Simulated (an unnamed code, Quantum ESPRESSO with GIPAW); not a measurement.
# SiC (Moissanite): relaxing the structure ahead of an NMR calculation

Aim: relax the atoms of SiC (Moissanite) and see how far that moves its NMR shieldings.

Main program and level: Quantum ESPRESSO with GIPAW 8.0dev (patched build); DFT, PBEsol, plane-wave PAW (pslibrary 1.0.0 recipes), relaxation.

**1. The starting structure**

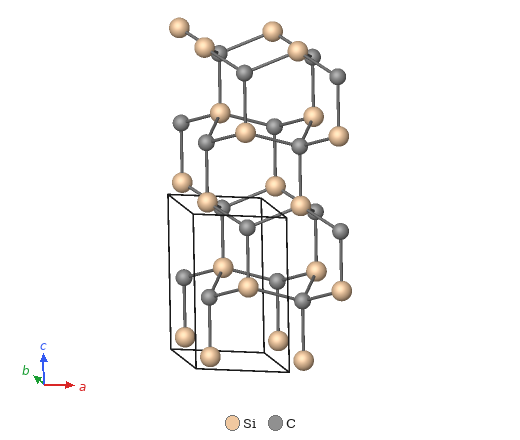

The cell as given, slightly off an axis (silicon light orange, carbon grey). 2×2×2 cells are drawn. Some periodic images of atoms are drawn too.

**2. Relaxing the atoms**

The atoms that the input leaves free are moved downhill until their forces fall under the threshold; the cell stays fixed.

Input file relax.in:

```
&control
  calculation = 'relax'
  prefix = 'x'
  outdir = './tmp/'
  pseudo_dir = './'
  nstep = 50
  forc_conv_thr = 6.0d-04
  etot_conv_thr = 1.0d-05
/
&system
  ibrav = 0
  nat = 4
  ntyp = 2
  ecutwfc = 50
  ecutrho = 330
  nbnd = 8
/
&electrons
  conv_thr = 1.0d-08
  mixing_beta = 0.7
  electron_maxstep = 100
/
&ions
/
ATOMIC_SPECIES
  Si 28.085 Si.pbesol-n-kjpaw_psl.1.0.0-gipaw.UPF
  C 12.011 C.pbesol-n-kjpaw_psl.1.0.0-gipaw.UPF
CELL_PARAMETERS angstrom
  3.07600000 0.00000000 0.00000000
  -1.53800000 2.66389414 0.00000000
  0.00000000 0.00000000 5.04800000
ATOMIC_POSITIONS crystal
  Si 0.66666667 0.33333333 0.50000000
  Si 0.33333333 0.66666667 0.00000000
  C 0.66666667 0.33333333 0.88500000
  C 0.33333333 0.66666667 0.38500000
K_POINTS automatic
  9 9 5 1 1 1
```

Started as:

```sh
mpirun -np 4 pw.x -nk 4 -in relax.in > relax.out
```

The log of the run:

```text
using ibrav=0 with symmetry is DISCOURAGED, use correct ibrav instead

     bravais-lattice index     =            0
     lattice parameter (alat)  =       5.8128  a.u.
     unit-cell volume          =     279.1382 (a.u.)^3
     number of atoms/cell      =            4
     number of atomic types    =            2
     number of electrons       =        16.00
     number of Kohn-Sham states=            8
     kinetic-energy cutoff     =      50.0000  Ry
     charge density cutoff     =     330.0000  Ry
     scf convergence threshold =      1.0E-08
     mixing beta               =       0.7000
     number of iterations used =            8  plain     mixing
     energy convergence thresh.=      1.0E-05
     force convergence thresh. =      6.0E-04
     Exchange-correlation= SLA-PW-PSX-PSC
                           (   1   4  10   8   0   0   0)
     nstep                     =           50

     celldm(1)=   5.812798  celldm(2)=   0.000000  celldm(3)=   0.000000
     celldm(4)=   0.000000  celldm(5)=   0.000000  celldm(6)=   0.000000

     crystal axes: (cart. coord. in units of alat)
               a(1) = (   1.000000   0.000000   0.000000 )
               a(2) = (  -0.500000   0.866025   0.000000 )
               a(3) = (   0.000000   0.000000   1.641092 )

     reciprocal axes: (cart. coord. in units 2 pi/alat)
               b(1) = (  1.000000  0.577350 -0.000000 )
               b(2) = (  0.000000  1.154701  0.000000 )
               b(3) = (  0.000000 -0.000000  0.609350 )

     PseudoPot. # 1 for Si read from file:
     ./Si.pbesol-n-kjpaw_psl.1.0.0-gipaw.UPF

     PseudoPot. # 2 for C  read from file:
     ./C.pbesol-n-kjpaw_psl.1.0.0-gipaw.UPF

     atomic species   valence    mass     pseudopotential
     Si                4.00    28.08500     Si( 1.00)
     C                 4.00    12.01100     C ( 1.00)

     12 Sym. Ops. (no inversion) found ( 6 have fractional translation)

   Cartesian axes

     site n.     atom                  positions (alat units)
         1        Si     tau(   1) = (   0.5000000   0.2886751   0.8205462  )
         2        Si     tau(   2) = (  -0.0000000   0.5773503   0.0000000  )
         3        C      tau(   3) = (   0.5000000   0.2886751   1.4523667  )
         4        C      tau(   4) = (  -0.0000000   0.5773503   0.6318205  )

     number of k points=    75
                       cart. coord. in units 2pi/alat
        k(    1) = (   0.0555556   0.0962250   0.0609350), wk =   0.0197531
        k(    2) = (   0.0555556   0.0962250   0.1828051), wk =   0.0197531
        k(    3) = (   0.0555556   0.0962250  -0.3046751), wk =   0.0098765
        k(    4) = (   0.0555556   0.2245251   0.0609350), wk =   0.0395062
        k(    5) = (   0.0555556   0.2245251   0.1828051), wk =   0.0395062
        k(    6) = (   0.0555556   0.2245251  -0.3046751), wk =   0.0197531
        k(    7) = (   0.0555556   0.3528252   0.0609350), wk =   0.0395062
        k(    8) = (   0.0555556   0.3528252   0.1828051), wk =   0.0395062
        k(    9) = (   0.0555556   0.3528252  -0.3046751), wk =   0.0197531
        k(   10) = (   0.0555556   0.4811252   0.0609350), wk =   0.0395062
[...]
k(   71) = (   0.3888889  -0.2245251   0.1828051), wk =   0.0197531
        k(   72) = (   0.3888889  -0.2245251  -0.3046751), wk =   0.0098765
        k(   73) = (  -0.5000000  -0.8660254   0.0609350), wk =   0.0098765
        k(   74) = (  -0.5000000  -0.8660254   0.1828051), wk =   0.0098765
        k(   75) = (  -0.5000000  -0.8660254  -0.3046751), wk =   0.0049383

     Dense  grid:    28327 G-vectors     FFT dimensions: (  36,  36,  60)

     Smooth grid:    13285 G-vectors     FFT dimensions: (  27,  27,  48)

     Check: negative core charge=   -0.000004

     Initial potential from superposition of free atoms

     starting charge      15.9988, renormalised to      16.0000
     Starting wfcs are   16 randomized atomic wfcs

     Self-consistent Calculation

     iteration #  1     ecut=    50.00 Ry     beta= 0.70
     Davidson diagonalization with overlap
     ethr =  1.00E-02,  avg # of iterations =  2.0

     total energy              =    -127.27798574 Ry
     estimated scf accuracy    <       0.83711613 Ry

     iteration #  2     ecut=    50.00 Ry     beta= 0.70
     Davidson diagonalization with overlap
     ethr =  5.23E-03,  avg # of iterations =  2.5

     total energy              =    -127.56549154 Ry
     estimated scf accuracy    <       0.19819774 Ry

     iteration #  3     ecut=    50.00 Ry     beta= 0.70
     Davidson diagonalization with overlap
     ethr =  1.24E-03,  avg # of iterations =  1.9

     total energy              =    -127.56764312 Ry
     estimated scf accuracy    <       0.01995058 Ry

     iteration #  4     ecut=    50.00 Ry     beta= 0.70
     Davidson diagonalization with overlap
     ethr =  1.25E-04,  avg # of iterations =  4.4

     total energy              =    -127.57989169 Ry
     estimated scf accuracy    <       0.03430100 Ry

     iteration #  5     ecut=    50.00 Ry     beta= 0.70
     Davidson diagonalization with overlap
     ethr =  1.25E-04,  avg # of iterations =  2.0

     total energy              =    -127.57921258 Ry
     estimated scf accuracy    <       0.00719949 Ry

[...]
atom    2 type  1   force =    -0.00000000   -0.00000000    0.01050286
     atom    3 type  2   force =     0.00000000    0.00000000   -0.01050286
     atom    4 type  2   force =     0.00000000    0.00000000   -0.01050286

     Total force =     0.021006     Total SCF correction =     0.000065
     Energy error            =      2.3E-03 Ry
     Gradient error          =      1.1E-02 Ry/Bohr

     number of scf cycles    =   2
     number of bfgs steps    =   1

     energy             old  =    -127.5813046202 Ry
     energy             new  =    -127.5836456846 Ry

     CASE: energy            _new < energy            _old

     new trust radius        =       0.0164118938 bohr
     new conv_thr            =       0.0000000018 Ry

ATOMIC_POSITIONS (crystal)
Si               0.6666666700        0.3333333300        0.5047783984
Si               0.3333333300        0.6666666700        0.0047783984
C                0.6666666700        0.3333333300        0.8802216016
C                0.3333333300        0.6666666700        0.3802216016

     XML data file
     NEW-OLD atomic charge density approx. for the potential

     Check: negative core charge=   -0.000004

     Self-consistent Calculation

[...]
total energy              =    -127.58395355 Ry
[...]
End of self-consistent calculation
     [one-electron energies left out]

!    total energy              =    -127.58395355 Ry
     total all-electron energy =     -1309.906297 Ry
[...]
The total energy is the sum of the following terms:
     one-electron contribution =      12.16515433 Ry
     hartree contribution      =       4.65557931 Ry
     xc contribution           =     -21.67963852 Ry
     ewald contribution        =     -41.80903738 Ry
     one-center paw contrib.   =     -80.91601129 Ry

     convergence has been achieved in   5 iterations

     Forces acting on atoms (cartesian axes, Ry/au):

     atom    1 type  1   force =     0.00000000    0.00000000   -0.00125173
     atom    2 type  1   force =     0.00000000    0.00000000   -0.00125173
     atom    3 type  2   force =     0.00000000    0.00000000    0.00125173
     atom    4 type  2   force =     0.00000000    0.00000000    0.00125173

     Total force =     0.002503     Total SCF correction =     0.000040
     Energy error            =      3.1E-04 Ry
     Gradient error          =      1.3E-03 Ry/Bohr

     number of scf cycles    =   3
     number of bfgs steps    =   2

     energy             old  =    -127.5836456846 Ry
     energy             new  =    -127.5839535514 Ry

     CASE: energy            _new < energy            _old

     new trust radius        =       0.0017476793 bohr
     new conv_thr            =       0.0000000002 Ry

ATOMIC_POSITIONS (crystal)
Si               0.6666666700        0.3333333300        0.5045951908
Si               0.3333333300        0.6666666700        0.0045951908
C                0.6666666700        0.3333333300        0.8804048092
C                0.3333333300        0.6666666700        0.3804048092

     XML data file
     NEW-OLD atomic charge density approx. for the potential

     Check: negative core charge=   -0.000004

     Self-consistent Calculation

     iteration #  1     ecut=    50.00 Ry     beta= 0.70
[...]
Threshold (ethr) on eigenvalues was too large:
     Diagonalizing with lowered threshold

     Davidson diagonalization with overlap
     ethr =  2.98E-09,  avg # of iterations =  6.5

     total energy              =    -127.58395760 Ry
     estimated scf accuracy    <       0.00000161 Ry

     iteration #  2     ecut=    50.00 Ry     beta= 0.70
     Davidson diagonalization with overlap
     ethr =  1.00E-08,  avg # of iterations =  2.0

     total energy              =    -127.58395786 Ry
     estimated scf accuracy    <       0.00000002 Ry

     iteration #  3     ecut=    50.00 Ry     beta= 0.70
     Davidson diagonalization with overlap
     ethr =  9.71E-11,  avg # of iterations =  4.4

     total energy              =    -127.58395787 Ry
     estimated scf accuracy    <          2.7E-09 Ry

     iteration #  4     ecut=    50.00 Ry     beta= 0.70
     Davidson diagonalization with overlap
     ethr =  1.71E-11,  avg # of iterations =  2.3

     total energy              =    -127.58395787 Ry
     estimated scf accuracy    <          2.1E-10 Ry

     iteration #  5     ecut=    50.00 Ry     beta= 0.70
     Davidson diagonalization with overlap
     ethr =  1.34E-12,  avg # of iterations =  2.8

     End of self-consistent calculation
     [one-electron energies left out]

!    total energy              =    -127.58395787 Ry
     total all-electron energy =     -1309.906302 Ry
     estimated scf accuracy    <          1.2E-11 Ry

     The total energy is the sum of the following terms:
     one-electron contribution =      12.16434676 Ry
     hartree contribution      =       4.65596437 Ry
     xc contribution           =     -21.67970944 Ry
     ewald contribution        =     -41.80855387 Ry
     one-center paw contrib.   =     -80.91600568 Ry

     convergence has been achieved in   5 iterations

     Forces acting on atoms (cartesian axes, Ry/au):

     atom    1 type  1   force =     0.00000000   -0.00000000    0.00002900
     atom    2 type  1   force =     0.00000000    0.00000000    0.00002900
     atom    3 type  2   force =     0.00000000   -0.00000000   -0.00002900
     atom    4 type  2   force =     0.00000000    0.00000000   -0.00002900

     Total force =     0.000058     Total SCF correction =     0.000005
     Energy error            =      4.3E-06 Ry
     Gradient error          =      2.9E-05 Ry/Bohr

     bfgs converged in   4 scf cycles and   3 bfgs steps
     (criteria: energy <  1.0E-05 Ry, force <  6.0E-04 Ry/Bohr)

     End of BFGS Geometry Optimization

     Final energy             =    -127.5839578658 Ry

     File ./tmp/x.bfgs deleted, as requested
Begin final coordinates

ATOMIC_POSITIONS (crystal)
Si               0.6666666700        0.3333333300        0.5045951908
Si               0.3333333300        0.6666666700        0.0045951908
C                0.6666666700        0.3333333300        0.8804048092
C                0.3333333300        0.6666666700        0.3804048092
End final coordinates

     XML data file, charge density, pseudopotentials, collected wavefunctions

   JOB DONE.
```

Wall time 28 s (4 MPI ranks of Arm Neoverse V1, shared host); peak memory 0.55 GiB.

Relaxation path:

```tsv
step	energy less that of the first step (eV)	largest force (eV/Å)
1	0.0000	0.7500
2	-0.0319	0.2700
3	-0.0360	0.0322
4	-0.0361	0.0007
```

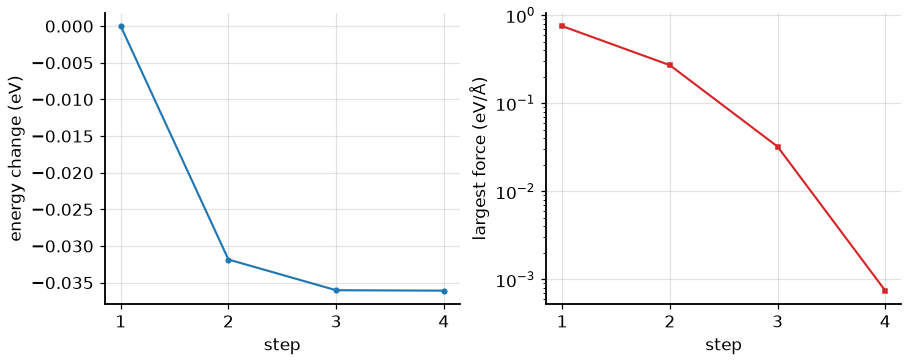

Energy and largest force along the relaxation.

The atoms that moved most (Å):

```tsv
atom	dx	dy	dz	length
C3	0.000	0.000	-0.023	0.023
Si1	0.000	0.000	0.023	0.023
Si2	0.000	0.000	0.023	0.023
C4	0.000	0.000	-0.023	0.023
```

Final coordinates:

```cif
data_structure
_symmetry_space_group_name_H-M 'P 1'
_symmetry_Int_Tables_number 1
_cell_length_a 3.0760
_cell_length_b 3.0760
_cell_length_c 5.0480
_cell_angle_alpha 90.000
_cell_angle_beta 90.000
_cell_angle_gamma 120.000
_cell_volume 41.36
loop_
_atom_site_label
_atom_site_type_symbol
_atom_site_fract_x
_atom_site_fract_y
_atom_site_fract_z
_atom_site_occupancy
Si1 Si 0.66667 0.33333 0.50460 1
Si2 Si 0.33333 0.66667 0.00460 1
C3 C 0.66667 0.33333 0.88040 1
C4 C 0.33333 0.66667 0.38040 1
```

The relaxation ends 9.0 meV an atom lower, with a largest force of 7.5e-4 eV/Å.

**3. Shieldings on the relaxed structure**

The current that a uniform magnetic field induces gives the shielding at each nucleus.

pw.x and gipaw.x (a patched development version of Quantum ESPRESSO), PBEsol, 55 Ry, mesh 10×10×6.

Input file nmr.in:

```
&inputgipaw
  job = 'nmr'
  prefix = 'x'
  tmp_dir = './tmp/'
  restart_mode = 'from_scratch'
  verbosity = 'low'
  q_gipaw = 0.01
  spline_ps = .true.
  conv_threshold = 1.0d-11
  use_nmr_macroscopic_shape = .false.
  pawproj(1) = .true.
  pawproj(2) = .true.
/
```

Started as:

```sh
mpirun -np 4 gipaw.x -in nmr.in > nmr.out
```

The log of the run:

```text
[banner, memory and clock lines left out]
[a note of our patched build left out]

     Parallelizing q-star over 1 images

     IMPORTANT: XC functional enforced from input :
     Exchange-correlation= PBESOL
                           (   1   4  10   8   0   0   0)
     Any further DFT definition will be discarded
     Please, verify this is what you really want

     Check: negative core charge=   -0.000004
[...]
WARNING: some symmetry operations do not permute x, y and z, so the susceptibility and the shape term are
     wrong: all shieldings move alike (in wurtzite BN nosym gave 13 and 6 ppm more at 3 and 6 points an axis).
     Run pw.x with nosym, and raise the mesh until the susceptibility stays

     alpha_pv=     30.9316 eV

     spline_ps is .false., expect some extrapolation errors

     q-space interpolation up to    66.00 Rydberg

     GIPAW job: nmr
     NMR macroscopic correction: no
[...]
Computing the magnetic susceptibility     isolve=0    ethr=  0.1000E-10
     Starting from scratch
[...]
Paramagnetic US L_R Q_R contribution in ppm:

     Atom  1  Si  pos: (  0.500000  0.288675  0.828087)  para_lq sigma:          17.36
[...]
Atom  2  Si  pos: ( -0.000000  0.577350  0.007541)  para_lq sigma:          17.36
[...]
Atom  3  C   pos: (  0.500000  0.288675  1.444826)  para_lq sigma:         -24.78
[...]
Atom  4  C   pos: ( -0.000000  0.577350  0.624279)  para_lq sigma:         -24.78
[...]
Total NMR chemical shifts in ppm: ---------------------------------------
     (adopting the Simpson convention for anisotropy and asymmetry)-----------

     Atom  1  Si  pos: (  0.500000  0.288675  0.828087)  Total sigma:         352.63
[...]
Si      1    anisotropy:     -2.03    eta:    0.0000
[...]
Atom  2  Si  pos: ( -0.000000  0.577350  0.007541)  Total sigma:         352.63
[...]
Atom  3  C   pos: (  0.500000  0.288675  1.444826)  Total sigma:         143.89
[...]
C       3    anisotropy:      8.97    eta:    0.0000
[...]
Atom  4  C   pos: ( -0.000000  0.577350  0.624279)  Total sigma:         143.89
[...]
```

Wall time 2.9 min (4 MPI ranks); peak memory 0.27 GiB.

Before and after:

```tsv
site	atom no.	mean bond before (Å)	after (Å)	σ_iso before (ppm)	after (ppm)
Si	1	1.887	1.887	355.5	352.6
C	3	1.887	1.887	144.6	143.9
```

**4. Results**

- σ_iso of Si: 352.6 ppm
- σ_iso of C: 143.9 ppm

**Reading.** The largest change of shielding is -2.9 ppm, on Si. The largest move of an atom is 0.023 Å in the cell's frame. This build of gipaw.x prints that it is not audited and that its numbers are no references by themselves. The session's other runs are not shown; 0 of its 16 runs failed.

[Banner, clock, file and message-heading lines were taken out of the pw.x and gipaw.x logs.]

[Logs are printed without paths, hosts, clocks, repeated set-up lines and the standing remarks that a program may print on its own settings, such as how far it seeks lower states.]

[Hosts, paths, dates, database ids (printed as entryN), source tags and the programs' standing remarks are cut or masked in the printed files.]
